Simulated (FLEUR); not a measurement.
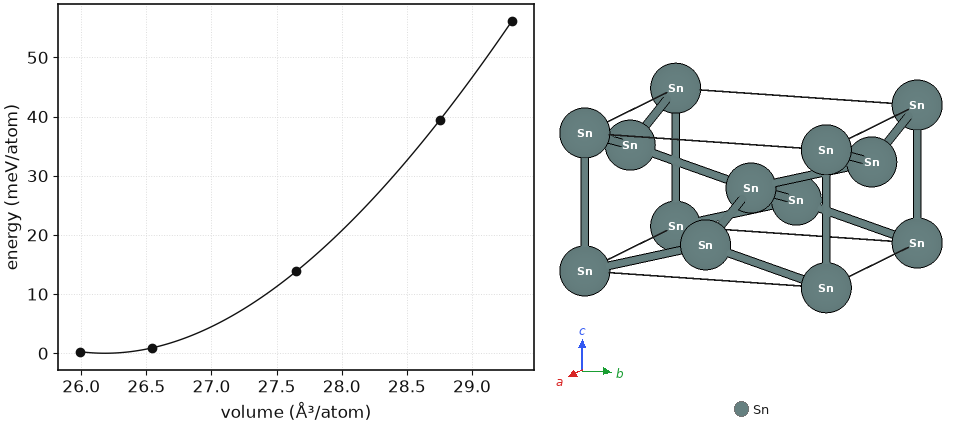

Calculation (FLEUR MaX-R8.1 (later development tree)): all-electron LAPW DFT, no spin polarisation; energies at scaled volumes of the given cell, shape and fractions fixed, counted from the fit's minimum, third-order Birch-Murnaghan fit. Level: LDA.

- k mesh: 9×9×9
- occupations: Fermi–Dirac
- smearing width: 0.05 eV
- potentials: all electron
- program settings: basis FLAPW, kmax 4.1 1/bohr

Cell as given: a = 4.455 Å, b = 4.455 Å, c = 4.455 Å, α = 97.40°, β = 97.40°, γ = 137.92°; 2 atoms.

Energy against volume for Sn, space group I4_1/amd (No. 141). The conventional cell is drawn beside the plot.

A third-order Birch–Murnaghan fit gives V0 = 26.18 Å³/atom, B0 = 59.8 GPa and B′ = 4.7. The energy rises from 0.27 meV/atom at volume 25.99 Å³/atom to 56.22 meV/atom at 29.31 Å³/atom.

Limits of the calculation: shape and atomic fractions are frozen while scaling, which makes layered, chain and framework solids too stiff.
